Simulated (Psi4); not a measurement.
# B3LYP/6-31G(d) (Cartesian functions) run of C2H4S (thiirane)

Aim: the vertical ionisation energy of C2H4S (thiirane) at B3LYP/6-31G* (Cartesian functions), from 2 runs. 

Program for the calculation: Psi4 1.11.

**What was measured.**

NIST CCCBDB quotes, for the gas: dipole moment 1.85 D.

The runs below are set against these values where they give the same quantity.

**1. Starting point**

C2H4S: 7 atoms, total charge 0, spin state singlet. As SMILES, `C1CS1`. The coordinates come from a PBE0-D4/def2-TZVP relaxation.

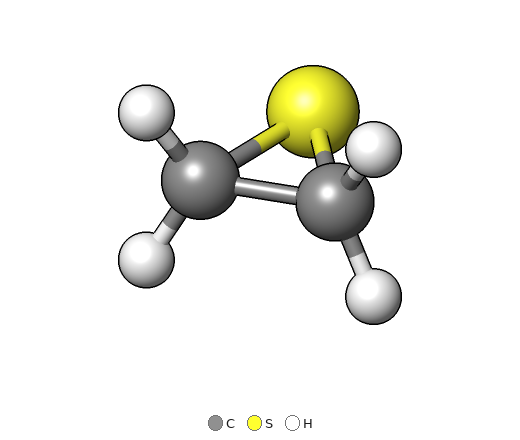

Viewed from a chosen angle; carbon grey, sulfur yellow, hydrogen white.

**2. The energy at B3LYP/6-31G(d) (Cartesian functions)**

File calc.inp:

```
memory 1600 mb

molecule mol {
  0 1
  C
  C 1 r2
  S 1 r3 2 a3
  H 1 r4 2 a4 3 d4
  H 1 r5 4 a5 2 d5
  H 2 r6 1 a6 4 d6
  H 2 r7 6 a7 1 d7

  r2 = 1.478298
  r3 = 1.801533
  a3 = 65.77729
  r4 = 1.083993
  a4 = 118.08285
  d4 = -107.0767
  r5 = 1.083997
  a5 = 114.99531
  d5 = 146.87267
  r6 = 1.083991
  a6 = 118.08333
  d6 = 145.84728
  r7 = 1.083993
  a7 = 114.99548
  d7 = 146.87396
  symmetry c1
}

set basis 6-31G*
set puream false
set e_convergence 1e-09
set d_convergence 1e-08
set scf_type pk
set dft_radial_points 99
set dft_spherical_points 590

E, wfn = energy("b3lyp", return_wfn=True)
oeprop(wfn, "MAYER_INDICES", "QUADRUPOLE", "WIBERG_LOWDIN_INDICES", title="B3LYP")
print_variables()
```

On the command line:

```bash
$ psi4 -i calc.inp -o calc.out -n 1
```

calc.out:

```text
[...]
  Running in c1 symmetry.
[...]
  Nuclear repulsion =  101.815070374623104
[...]
  Multiplicity = 1
[...]
  Nalpha       = 16
  Nbeta        = 16
[...]
    Number of basis functions: 57
[...]
   @RKS iter   1:  -476.60112745620813   -4.49939e-02   1.02214e-02 ADIIS/DIIS
[...]
   @RKS iter  10:  -476.78267256670767   -5.11591e-13   4.83978e-09 DIIS
[...]
    Orbital Energies [Eh]
    ---------------------
    Doubly Occupied:
       1A    -88.867608     2A    -10.227846     3A    -10.227532
       4A     -7.930019     5A     -5.895121     6A     -5.891881
       7A     -5.883805     8A     -0.870820     9A     -0.623326
      10A     -0.616672    11A     -0.496877    12A     -0.453971
      13A     -0.389739    14A     -0.323977    15A     -0.318424
      16A     -0.225199
[...]
  @RKS Final Energy:  -476.78267256670767
   => Energetics <=
    Nuclear Repulsion Energy =            101.8150703746231045
    One-Electron Energy =                -856.8102562871835062
    Two-Electron Energy =                 308.9007642588545650
    DFT Exchange-Correlation Energy =     -30.6882509130018839
    Empirical Dispersion Energy =           0.0000000000000000
    VV10 Nonlocal Energy =                  0.0000000000000000
    Total Energy =                       -476.7826725667076744
[...]
 Multipole Moments:
 ------------------------------------------------------------------------------------
     Multipole            Electronic (a.u.)      Nuclear  (a.u.)        Total (a.u.)
 ------------------------------------------------------------------------------------
 L = 1.  Multiply by 2.5417464519 to convert [e a0] to [Debye]
 Dipole X            :          0.0000009           -0.0000014           -0.0000004
 Dipole Y            :          3.4352697           -4.2442837           -0.8090140
 Dipole Z            :         -0.0000160            0.0000216            0.0000057
 Magnitude           :                                                    0.8090140
 L = 2.  Multiply by 1.3450342976 to convert [e a0^2] to [Debye ang]
 Quadrupole XX       :        -31.2209118           11.9384303          -19.2824815
 Quadrupole XY       :         -0.0000057            0.0000077            0.0000020
[...]
```

Run time: 8.7 s. Hardware: 1 thread of Intel Xeon Platinum 8488C (Sapphire Rapids), shared host; peak memory 0.84 GiB.

**3. The doublet cation: energy and forces at UB3LYP/6-31G(d) (Cartesian functions)**

File c2h4s.in:

```
memory 1600 mb

molecule m {
  1 2
  C     -0.515770     0.123480    -0.520180
  C      0.600760    -0.036080     0.435470
  S     -0.898110    -0.923600     0.895080
  H     -0.448740    -0.388430    -1.473330
  H     -1.032050     1.076250    -0.547280
  H      0.855300     0.806520     1.068140
  H      1.438610    -0.658150     0.142080
  units angstrom
  symmetry c1
  no_reorient
  no_com
}

set {
  basis 6-31G*
  reference uks
  puream false
  e_convergence 1e-09
  d_convergence 1e-08
  scf_type pk
  dft_radial_points 99
  dft_spherical_points 590
  maxiter 100
}

e_tot, wfn = gradient("b3lyp", return_wfn=True)
oeprop(wfn, "DIPOLE", "LOWDIN_CHARGES", "MAYER_INDICES", title="B3LYP")
print_variables()
```

On the command line:

```bash
$ psi4 c2h4s.in c2h4s.out -n 1
```

c2h4s.out, shortened:

```text
[...]
  Running in c1 symmetry.
[...]
  Nuclear repulsion =  101.815066985219474
[...]
  Multiplicity = 2
[...]
  Nalpha       = 16
  Nbeta        = 15
[...]
    Number of basis functions: 57
[...]
   @UKS iter   1:  -476.28314284387943    2.72990e-01   1.00478e-02 ADIIS/DIIS
[...]
   @UKS iter  14:  -476.45465377713111    5.68434e-14   6.82583e-10 DIIS
[...]
   @S^2 Observed:                7.537632103E-01
[...]
  @UKS Final Energy:  -476.45465377713111
   => Energetics <=
    Nuclear Repulsion Energy =            101.8150669852194738
    One-Electron Energy =                -847.5815105371484606
    Two-Electron Energy =                 299.7434785391374135
    DFT Exchange-Correlation Energy =     -30.4316887643395120
    Empirical Dispersion Energy =           0.0000000000000000
    VV10 Nonlocal Energy =                  0.0000000000000000
    Total Energy =                       -476.4546537771311137
[...]
  -Total Gradient:
     Atom            X                  Y                   Z
    ------   -----------------  -----------------  -----------------
       1       -0.011624551943    -0.009024387397     0.006945718684
       2       -0.006614155013    -0.009734940768     0.011233374993
       3        0.010541505187     0.010841140355    -0.010506690988
       4        0.004334431225     0.004794741457     0.003403302795
       5        0.007001148933    -0.001902044866    -0.000833037121
       6       -0.000484141374    -0.000836109518    -0.007240670646
       7       -0.003151662096     0.005864249150    -0.003004564621
[...]
 Multipole Moments:
 ------------------------------------------------------------------------------------
     Multipole            Electronic (a.u.)      Nuclear  (a.u.)        Total (a.u.)
 ------------------------------------------------------------------------------------
 L = 1.  Multiply by 2.5417464519 to convert [e a0] to [Debye]
 Dipole X            :         24.1002365          -24.6546898           -0.5544533
 Dipole Y            :         24.7842829          -25.3544743           -0.5701914
 Dipole Z            :        -24.0188307           24.5714096            0.5525789
 Magnitude           :                                                    0.9684422
[...]
```

It took 19 s on 1 thread of Intel Xeon Platinum 8488C (Sapphire Rapids), shared host; peak memory 0.84 GiB.

**4. Summary of results**

At B3LYP/6-31G* (Cartesian functions):

| quantity | value |
| --- | --- |
| singlet C2H4S: total energy | -476.78267 Eh |
| singlet C2H4S: dipole moment | 2.06 D |
| singlet C2H4S: HOMO energy | -6.13 eV |
| singlet C2H4S: LUMO energy | 0.39 eV |
| singlet C2H4S: HOMO–LUMO gap | 6.51 eV |
| doublet cation: total energy | -476.45465 Eh |
| doublet cation: HOMO energy (highest over α and β) | -15.39 eV |
| doublet cation: LUMO energy (lowest over α and β) | -11.68 eV |
| doublet cation: ⟨S²⟩ | 0.754 |
| doublet cation: largest force on an atom | 0.947 eV/Å |
| vertical ionisation energy (to the doublet cation) | 8.926 eV |

**Reading.** Removing an electron at fixed nuclei costs 8.93 eV (206 kcal/mol). The negative HOMO energy of the first species, 6.13 eV, lies 2.80 eV below that difference. At B3LYP/6-31G*: The measured dipole moment is 1.85 D (NIST CCCBDB); the computed value is 0.21 D (11 %) too high.
